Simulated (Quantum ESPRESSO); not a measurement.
# NaFeAs: parallel and opposed starts, part 2 of 2

A self-consistent run ends on one state, which hangs on the start. Several orders of NaFeAs are started in Quantum ESPRESSO and their energies compared.

Quantum ESPRESSO 7.5; PBEsol; plane waves with GBRV 1.5 PBEsol potentials, no spin-orbit coupling.

So far, largest spin moment in the atom's sphere (μB): step 2 (run 1, typed as ferro ++) 2.42.

### Step 3. Start 2: antiferro q=(1/2,1/2,0) +−+−

This order needs a doubled cell of 12 atoms. The wavevector q is in fractions of the reciprocal vectors of the crystal's primitive cell, as the cells of these inputs are built from it; moments change sign between cells as cos(2π q·R).

The input, pw.in:

```
&CONTROL
  calculation = 'scf'
  prefix = 'pwscf'
  outdir = './tmp'
  pseudo_dir = './pseudo'
  disk_io = 'nowf'
/
&SYSTEM
  ibrav = 0
  celldm(1) = 8
  nat = 12
  ntyp = 4
  ecutwfc = 40
  ecutrho = 280
  nbnd = 76
  occupations = 'smearing'
  smearing = 'fd'
  degauss = 0.00734986
  nspin = 2
  starting_magnetization(1) = 0
  starting_magnetization(2) = 0.175
  starting_magnetization(3) = -0.175
  starting_magnetization(4) = 0
/
&ELECTRONS
  conv_thr = 2.4d-08
  electron_maxstep = 150
  mixing_beta = 0.3
/
ATOMIC_SPECIES
Na     22.9898 na_pbesol_v1.5.uspp.F.UPF
Fe1    55.8450 fe_pbesol_v1.5.uspp.F.UPF
Fe2    55.8450 fe_pbesol_v1.5.uspp.F.UPF
As     74.9216 as_pbesol_v1.uspp.F.UPF
CELL_PARAMETERS alat
   1.8315073098975    0.0000000000000    0.0000000000000
   0.9157536549487    0.9157536549487    0.0000000000000
   0.0000000000000    0.0000000000000    1.7296111017104
ATOMIC_POSITIONS crystal
Na      0.7500000000    0.5000000000    0.3571843000
Na      0.2500000000    0.5000000000    0.3571843000
Na      0.2500000000    0.0000000000    0.6428157000
Na      0.7500000000    0.0000000000    0.6428157000
Fe1     0.0000000000    0.0000000000    0.0000000000
Fe2     0.5000000000    0.0000000000    0.0000000000
Fe1     0.0000000000    0.5000000000    0.0000000000
Fe2     0.5000000000    0.5000000000    0.0000000000
As      0.2500000000    0.0000000000    0.2137191700
As      0.7500000000    0.0000000000    0.2137191700
As      0.7500000000    0.5000000000    0.7862808300
As      0.2500000000    0.5000000000    0.7862808300
K_POINTS automatic
5 10 6 0 0 0
```

Run with:

```sh
$ OMP_NUM_THREADS=1 mpirun -n 4 pw.x -nk 4 -in pw.in > pw.out
```

Output:

```text
[banner, memory and clock lines left out]
Program PWSCF v.7.5 starts

     Message from routine setup:
     using ibrav=0 with symmetry is DISCOURAGED, use correct ibrav instead

     bravais-lattice index     =            0
     lattice parameter (alat)  =       8.0000  a.u.
     unit-cell volume          =    1485.2711 (a.u.)^3
     number of atoms/cell      =           12
     number of atomic types    =            4
     number of electrons       =       120.00
     number of Kohn-Sham states=           76
     kinetic-energy cutoff     =      40.0000  Ry
     charge density cutoff     =     280.0000  Ry
     scf convergence threshold =      2.4E-08
     mixing beta               =       0.3000
     number of iterations used =            8  plain     mixing
     Exchange-correlation= SLA  PW   PSX  PSC
                           (   1   4  10   8   0   0   0)

     celldm(1)=   8.000000  celldm(2)=   0.000000  celldm(3)=   0.000000
     celldm(4)=   0.000000  celldm(5)=   0.000000  celldm(6)=   0.000000

     crystal axes: (cart. coord. in units of alat)
               a(1) = (   1.831507   0.000000   0.000000 )
               a(2) = (   0.915754   0.915754   0.000000 )
               a(3) = (   0.000000   0.000000   1.729611 )

     reciprocal axes: (cart. coord. in units 2 pi/alat)
               b(1) = (  0.545998 -0.545998  0.000000 )
               b(2) = (  0.000000  1.091997  0.000000 )
               b(3) = (  0.000000  0.000000  0.578165 )

     PseudoPot. # 1 for Na read from file:
     na_pbesol_v1.5.uspp.F.UPF
     Pseudo is Ultrasoft, Zval =  9.0

     PseudoPot. # 2 for Fe read from file:
     fe_pbesol_v1.5.uspp.F.UPF
     Pseudo is Ultrasoft + core correction, Zval = 16.0

     PseudoPot. # 3 for Fe read from file:
     fe_pbesol_v1.5.uspp.F.UPF
     Pseudo is Ultrasoft + core correction, Zval = 16.0

     PseudoPot. # 4 for As read from file:
     as_pbesol_v1.uspp.F.UPF
     Pseudo is Ultrasoft + core correction, Zval =  5.0

     atomic species   valence    mass     pseudopotential
     Na                9.00    22.98980     Na( 1.00)
     Fe1              16.00    55.84500     Fe( 1.00)
     Fe2              16.00    55.84500     Fe( 1.00)
     As                5.00    74.92160     As( 1.00)

     Starting magnetic structure
     atomic species   magnetization
     Na              0.000
     Fe1             0.175
     Fe2            -0.175
     As              0.000

      8 Sym. Ops., with inversion, found ( 4 have fractional translation)

   Cartesian axes

     site n.     atom                  positions (alat units)
         1        Na     tau(   1) = (   1.8315073   0.4578768   0.6177899  )
         2        Na     tau(   2) = (   0.9157537   0.4578768   0.6177899  )
         3        Na     tau(   3) = (   0.4578768   0.0000000   1.1118212  )
         4        Na     tau(   4) = (   1.3736305   0.0000000   1.1118212  )
         5        Fe1    tau(   5) = (   0.0000000   0.0000000   0.0000000  )
         6        Fe2    tau(   6) = (   0.9157537   0.0000000   0.0000000  )
         7        Fe1    tau(   7) = (   0.4578768   0.4578768   0.0000000  )
         8        Fe2    tau(   8) = (   1.3736305   0.4578768   0.0000000  )
         9        As     tau(   9) = (   0.4578768   0.0000000   0.3696510  )
        10        As     tau(  10) = (   1.3736305   0.0000000   0.3696510  )
        11        As     tau(  11) = (   1.8315073   0.4578768   1.3599601  )
        12        As     tau(  12) = (   0.9157537   0.4578768   1.3599601  )

     number of k points=    72  Fermi-Dirac smearing, width (Ry)=  0.0073
                       cart. coord. in units 2pi/alat
        k(    1) = (   0.0000000   0.0000000   0.0000000), wk =   0.0033333
        k(    2) = (   0.0000000   0.0000000   0.0963608), wk =   0.0066667
        k(    3) = (   0.0000000   0.0000000   0.1927216), wk =   0.0066667
        k(    4) = (   0.0000000   0.0000000  -0.2890823), wk =   0.0033333
        k(    5) = (   0.0000000   0.1091997   0.0000000), wk =   0.0133333
        [... 67 further k-points ...]

     Dense  grid:   117593 G-vectors     FFT dimensions: (  80,  60,  75)

     Smooth grid:    50831 G-vectors     FFT dimensions: (  60,  48,  60)

     Check: negative core charge=   -0.000017
     Generating pointlists ...
     new r_m :   0.2860 (alat units)  2.2884 (a.u.) for type    1
     new r_m :   0.2427 (alat units)  1.9419 (a.u.) for type    2
     new r_m :   0.2427 (alat units)  1.9419 (a.u.) for type    3
     new r_m :   0.2427 (alat units)  1.9419 (a.u.) for type    4

     Initial potential from superposition of free atoms

     starting charge     115.9733, renormalised to     120.0000
     Starting wfcs are   88 randomized atomic wfcs

     Self-consistent Calculation

     iteration #  1     ecut=    40.00 Ry     beta= 0.30
     Davidson diagonalization with overlap
     ethr =  1.00E-02,  avg # of iterations =  2.3

     total energy              =   -1537.84604498 Ry
     estimated scf accuracy    <      12.73962370 Ry

     total magnetization       =    -0.00 Bohr mag/cell
     absolute magnetization    =     6.11 Bohr mag/cell

     iteration #  2     ecut=    40.00 Ry     beta= 0.30
     Davidson diagonalization with overlap
     ethr =  1.00E-02,  avg # of iterations =  4.2

     total energy              =   -1536.51801985 Ry
     estimated scf accuracy    <      57.15598939 Ry

     total magnetization       =    -0.00 Bohr mag/cell
     absolute magnetization    =     5.84 Bohr mag/cell

     [... further iterations left out ...]

     iteration # 16     ecut=    40.00 Ry     beta= 0.30
     Davidson diagonalization with overlap
     ethr =  6.58E-10,  avg # of iterations =  2.3

     total energy              =   -1541.59232074 Ry
     estimated scf accuracy    <       0.00000006 Ry

     total magnetization       =    -0.00 Bohr mag/cell
     absolute magnetization    =    10.63 Bohr mag/cell

     iteration # 17     ecut=    40.00 Ry     beta= 0.30
     Davidson diagonalization with overlap
     ethr =  4.86E-11,  avg # of iterations =  3.4

     Magnetic moment per site  (integrated on atomic sphere of radius R)
     atom   1 (R=0.286)  charge=  8.2743  magn=  0.0000
     atom   2 (R=0.286)  charge=  8.2743  magn=  0.0000
     atom   3 (R=0.286)  charge=  8.2743  magn=  0.0000
     atom   4 (R=0.286)  charge=  8.2743  magn=  0.0000
     atom   5 (R=0.243)  charge= 14.3517  magn=  2.3993
     atom   6 (R=0.243)  charge= 14.3518  magn= -2.3993
     atom   7 (R=0.243)  charge= 14.3517  magn=  2.3993
     atom   8 (R=0.243)  charge= 14.3518  magn= -2.3993
     atom   9 (R=0.243)  charge=  2.8215  magn=  0.0000
     atom  10 (R=0.243)  charge=  2.8215  magn=  0.0000
     atom  11 (R=0.243)  charge=  2.8215  magn=  0.0000
     atom  12 (R=0.243)  charge=  2.8215  magn=  0.0000

     End of self-consistent calculation

     Number of k-points >= 100: set verbosity='high' to print the bands.

     the Fermi energy is     8.1022 ev

!    total energy              =   -1541.59232078 Ry
     estimated scf accuracy    <       0.00000002 Ry
     smearing contrib. (-TS)   =      -0.01643727 Ry
     internal energy E=F+TS    =   -1541.57588351 Ry

     The total energy is F=E-TS. E is the sum of the following terms:
     one-electron contribution =   -1240.11906021 Ry
     hartree contribution      =     656.19165442 Ry
     xc contribution           =    -297.46270224 Ry
     ewald contribution        =    -660.18577548 Ry

     total magnetization       =    -0.00 Bohr mag/cell
     absolute magnetization    =    10.63 Bohr mag/cell

     convergence has been achieved in  17 iterations
```

Elapsed: 11 min, on 4 MPI ranks of Intel Xeon at 2.70GHz, shared host; peak memory 2 GiB; 44 min of CPU time.

Spin moment in the atom's sphere by atom:

```tsv
atom	spin moment in the atom's sphere (μB)
Na1	0.00
Na2	0.00
Na3	0.00
Na4	0.00
Fe5	2.40
Fe6	-2.40
Fe7	2.40
Fe8	-2.40
As9	0.00
As10	0.00
As11	0.00
As12	0.00
```

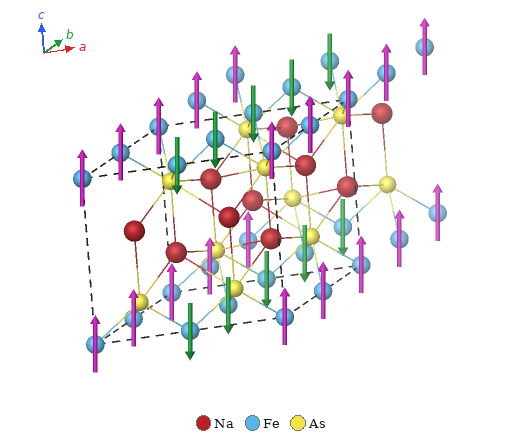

Spin moment in the atom's sphere as arrows, the longest 2.40 μB. Up and down stand for the sign. Arrows give size and sign along the axis of quantisation, drawn up and down the page. The two directions have two colours. Bonds to atoms that aren't drawn are left out. 1×2×1 cells are drawn. Some periodic images of atoms are drawn too.

Read from the output:

```yaml
smearing_term_ts: 0.2236 eV
magnetization: 0 μB
absolute_magnetization: 10.63 μB
final_state: antiferromagnetic
```

### Step 4. Run 3 (antiferro +−)

The input, pw.in:

```
&CONTROL
  calculation = 'scf'
  prefix = 'pwscf'
  outdir = './tmp'
  pseudo_dir = './pseudo'
  disk_io = 'nowf'
/
&SYSTEM
  ibrav = 0
  celldm(1) = 8
  nat = 6
  ntyp = 4
  ecutwfc = 40
  ecutrho = 280
  nbnd = 40
  occupations = 'smearing'
  smearing = 'fd'
  degauss = 0.00734986
  nspin = 2
  starting_magnetization(1) = 0
  starting_magnetization(2) = 0.175
  starting_magnetization(3) = -0.175
  starting_magnetization(4) = 0
/
&ELECTRONS
  conv_thr = 1.2d-08
  electron_maxstep = 150
  mixing_beta = 0.3
/
ATOMIC_SPECIES
Na     22.9898 na_pbesol_v1.5.uspp.F.UPF
Fe1    55.8450 fe_pbesol_v1.5.uspp.F.UPF
Fe2    55.8450 fe_pbesol_v1.5.uspp.F.UPF
As     74.9216 as_pbesol_v1.uspp.F.UPF
CELL_PARAMETERS alat
   0.9157536549487    0.0000000000000    0.0000000000000
   0.0000000000000    0.9157536549487    0.0000000000000
   0.0000000000000    0.0000000000000    1.7296111017104
ATOMIC_POSITIONS crystal
Na      0.0000000000    0.5000000000    0.3571843000
Na      0.5000000000    0.0000000000    0.6428157000
Fe1     0.0000000000    0.0000000000    0.0000000000
Fe2     0.5000000000    0.5000000000    0.0000000000
As      0.5000000000    0.0000000000    0.2137191700
As      0.0000000000    0.5000000000    0.7862808300
K_POINTS automatic
10 10 6 0 0 0
```

Output:

```text
     [... lines left out ...]
Program PWSCF v.7.5 starts
     [... lines left out ...]
     number of atoms/cell      =            6
     [... lines left out ...]
     number of electrons       =        60.00
     number of Kohn-Sham states=           40
     kinetic-energy cutoff     =      40.0000  Ry
     charge density cutoff     =     280.0000  Ry
     scf convergence threshold =      1.2E-08
     [... lines left out ...]
      8 Sym. Ops. (no inversion) found
     [... lines left out ...]
     number of k points=    84  Fermi-Dirac smearing, width (Ry)=  0.0073
     [... lines left out ...]
     iteration # 18     ecut=    40.00 Ry     beta= 0.30
     [... lines left out ...]
     Magnetic moment per site  (integrated on atomic sphere of radius R)
     atom   1 (R=0.286)  charge=  8.2747  magn=  0.0000
     atom   2 (R=0.286)  charge=  8.2747  magn=  0.0000
     atom   3 (R=0.243)  charge= 14.3578  magn=  2.3071
     atom   4 (R=0.243)  charge= 14.3577  magn= -2.3070
     atom   5 (R=0.243)  charge=  2.8189  magn= -0.0000
     atom   6 (R=0.243)  charge=  2.8189  magn= -0.0000
     [... lines left out ...]
     the Fermi energy is     8.2139 ev
!    total energy              =    -770.79008245 Ry
     estimated scf accuracy    <          8.2E-09 Ry
     smearing contrib. (-TS)   =      -0.01129205 Ry
     [... lines left out ...]
     total magnetization       =     0.00 Bohr mag/cell
     absolute magnetization    =     5.10 Bohr mag/cell
     convergence has been achieved in  18 iterations
```

It took 2.4 min on 4 MPI ranks; peak memory 0.96 GiB.

Spin moment in the atom's sphere by atom:

```tsv
atom	spin moment in the atom's sphere (μB)
Na1	0.00
Na2	0.00
Fe3	2.31
Fe4	-2.31
As5	0.00
As6	0.00
```

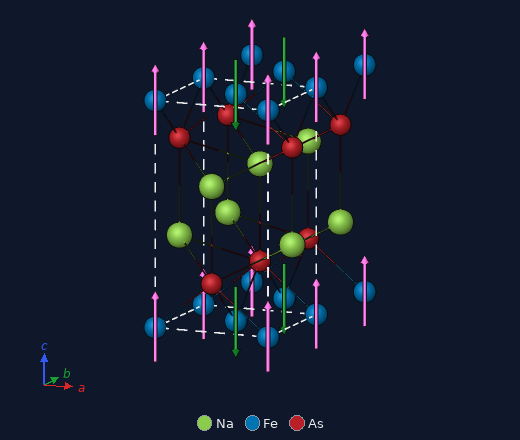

Spin moment in the atom's sphere as arrows, the longest 2.31 μB. Up and down stand for the sign. Arrows give size and sign along the axis of quantisation, drawn up and down the page. The two directions have two colours. 1×2×1 cells are drawn. Some periodic images of atoms are drawn too.

Numbers from this step:

| Item | Value |
| --- | --- |
| smearing term TS | 0.1536 eV |
| magnetization | 0 μB |
| absolute magnetization | 5.1 μB |
| final state | antiferromagnetic |

### Step 5. Start 4: antiferro q=(0,1/2,0) +−+−

The cell is doubled to 12 atoms to hold this order.

The input, pw.in:

```
&CONTROL
  calculation = 'scf'
  prefix = 'pwscf'
  outdir = './tmp'
  pseudo_dir = './pseudo'
  disk_io = 'nowf'
/
&SYSTEM
  ibrav = 0
  celldm(1) = 8
  nat = 12
  ntyp = 4
  ecutwfc = 40
  ecutrho = 280
  nbnd = 76
  occupations = 'smearing'
  smearing = 'fd'
  degauss = 0.00734986
  nspin = 2
  starting_magnetization(1) = 0
  starting_magnetization(2) = 0.175
  starting_magnetization(3) = -0.175
  starting_magnetization(4) = 0
/
&ELECTRONS
  conv_thr = 2.4d-08
  electron_maxstep = 150
  mixing_beta = 0.3
/
ATOMIC_SPECIES
Na     22.9898 na_pbesol_v1.5.uspp.F.UPF
Fe1    55.8450 fe_pbesol_v1.5.uspp.F.UPF
Fe2    55.8450 fe_pbesol_v1.5.uspp.F.UPF
As     74.9216 as_pbesol_v1.uspp.F.UPF
CELL_PARAMETERS alat
   0.9157536549487    0.0000000000000    0.0000000000000
   0.0000000000000    1.8315073098975    0.0000000000000
   0.0000000000000    0.0000000000000    1.7296111017104
ATOMIC_POSITIONS crystal
Na      0.0000000000    0.2500000000    0.3571843000
Na      0.0000000000    0.7500000000    0.3571843000
Na      0.5000000000    0.0000000000    0.6428157000
Na      0.5000000000    0.5000000000    0.6428157000
Fe1     0.0000000000    0.0000000000    0.0000000000
Fe2     0.0000000000    0.5000000000    0.0000000000
Fe1     0.5000000000    0.2500000000    0.0000000000
Fe2     0.5000000000    0.7500000000    0.0000000000
As      0.5000000000    0.0000000000    0.2137191700
As      0.5000000000    0.5000000000    0.2137191700
As      0.0000000000    0.2500000000    0.7862808300
As      0.0000000000    0.7500000000    0.7862808300
K_POINTS automatic
10 5 6 0 0 0
```

Output:

```text
     [... lines left out ...]
Program PWSCF v.7.5 starts
     [... lines left out ...]
     number of atoms/cell      =           12
     [... lines left out ...]
     number of electrons       =       120.00
     number of Kohn-Sham states=           76
     kinetic-energy cutoff     =      40.0000  Ry
     charge density cutoff     =     280.0000  Ry
     scf convergence threshold =      2.4E-08
     [... lines left out ...]
      4 Sym. Ops., with inversion, found ( 2 have fractional translation)
     [... lines left out ...]
     number of k points=    96  Fermi-Dirac smearing, width (Ry)=  0.0073
     [... lines left out ...]
     iteration # 18     ecut=    40.00 Ry     beta= 0.30
     [... lines left out ...]
     Magnetic moment per site  (integrated on atomic sphere of radius R)
     atom   1 (R=0.286)  charge=  8.2758  magn= -0.0051
     atom   2 (R=0.286)  charge=  8.2758  magn=  0.0051
     atom   3 (R=0.286)  charge=  8.2758  magn= -0.0051
     atom   4 (R=0.286)  charge=  8.2758  magn=  0.0051
     atom   5 (R=0.243)  charge= 14.3486  magn=  2.4059
     atom   6 (R=0.243)  charge= 14.3486  magn= -2.4058
     atom   7 (R=0.243)  charge= 14.3486  magn=  2.4059
     atom   8 (R=0.243)  charge= 14.3486  magn= -2.4058
     atom   9 (R=0.243)  charge=  2.8195  magn= -0.0121
     atom  10 (R=0.243)  charge=  2.8195  magn=  0.0121
     atom  11 (R=0.243)  charge=  2.8195  magn= -0.0121
     atom  12 (R=0.243)  charge=  2.8195  magn=  0.0121
     [... lines left out ...]
     the Fermi energy is     8.1297 ev
!    total energy              =   -1541.59188197 Ry
     estimated scf accuracy    <       0.00000001 Ry
     smearing contrib. (-TS)   =      -0.01729643 Ry
     [... lines left out ...]
     total magnetization       =     0.00 Bohr mag/cell
     absolute magnetization    =    10.52 Bohr mag/cell
     convergence has been achieved in  18 iterations
```

Run time: 13 min. Hardware: 4 MPI ranks; peak memory 2.4 GiB.

Read from the output:

```
smearing term TS       : 0.2353 eV
magnetization          : 0 μB
absolute magnetization : 10.52 μB
final state            : antiferromagnetic
largest moment         : 2.406 μB
```

### Step 6. Ranking

An order is kept where moments of 0.15 μB or more survive with the typed signs; meshes match where a doubled cell samples the same k points as the first cell.

Orders:

```tsv
start	final state	typed order kept	energy over the lowest (meV a seeded atom)	largest site moment (μB)	net moment (μB a cell of the first run)	mesh matched	CPU time (s)
ferro ++	ferromagnetic	yes	84.13	2.419	4.9	yes	680.4
antiferro q=(1/2,1/2,0) +-+-	antiferromagnetic	yes	0	2.399	0	yes	2661
antiferro +-	antiferromagnetic	yes	41.35	2.307	0	yes	568.3
antiferro q=(0,1/2,0) +-+-	antiferromagnetic	yes	1.493	2.406	0	yes	3187
```

### Step 7. Summary of results

```json
{"lowest state found": "antiferromagnetic (from antiferro q=(1/2,1/2,0) +-+-)", "largest site moment": "2.40 μB", "next state with moments": "antiferromagnetic, 1.49 meV a seeded atom higher"}
```

**Reading.** The two lowest states lie so close that the mesh, the smearing, the functional or spin–orbit coupling could swap them. This is the lowest of 4 collinear or spinless starts, no proof of the ground state. Energies are free energies at an electronic temperature of 1160 K, which lowers moments and differences where the moments are itinerant.

[Logs and program files are shortened in this print: banners, set-up blocks, solver, clock and traceback lines can be left out without a mark of their own.]

[Logs are printed without paths, hosts, clocks, repeated set-up lines and the standing remarks that a program may print on its own settings, such as how far it seeks lower states.]

[Hosts, paths, dates, database ids (printed as entryN), source tags and the programs' standing remarks are cut or masked in the printed files.]

[Where a cell is said to come from a database of computed structures, the database is the Materials Project.]
